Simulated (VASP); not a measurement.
# Electron bands of WS₂, by element

Tungstenite (WS₂) in the hexagonal space group P6₃/mmc, a = 3.235 Å and c = 12.643 Å. Calculated in VASP with the PBE functional (9 × 9 × 2 k-points). The size of the dots shows how much of each state lies on each element, as shares of the weight projected on atoms.

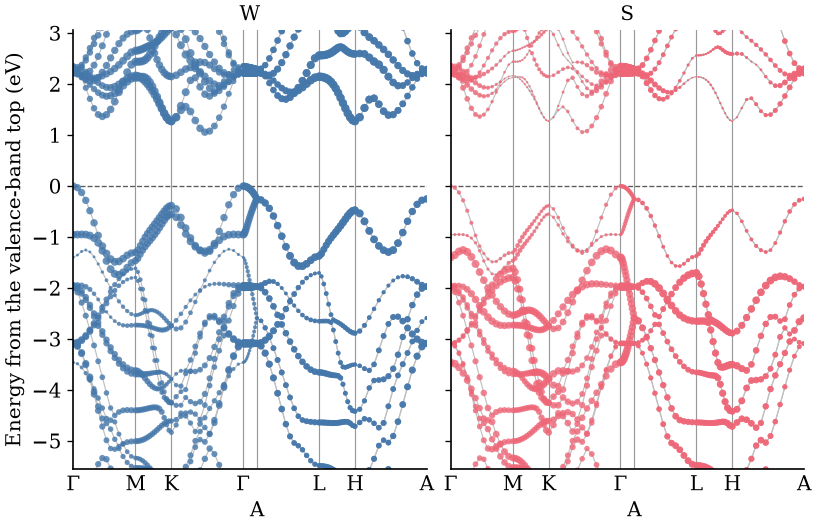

At the valence-band top, at Γ, 75 % of the weight lies on W and 25 % on S. At the conduction-band bottom, between K and Γ (about 47 % of the way from K), 77 % of the weight lies on W and 23 % on S. Along this path the valence-band top lies at Γ and the conduction-band bottom between K and Γ (about 47 % of the way from K). The gap between them is 1.06 eV and indirect; the smallest vertical gap is 1.66 eV, at K. PBE as a rule gives too small a gap, so the measured one is probably larger. The run leaves out spin–orbit coupling, which for W splits and shifts bands noticeably.

Cost of the run (VASP, SCF and bands, PBE, WS2, 6 atoms, k-mesh 9×9×2, cutoff 400 eV): 36 s of wall time on 4 MPI ranks of Intel Xeon 6975P-C (Granite Rapids), shared host.
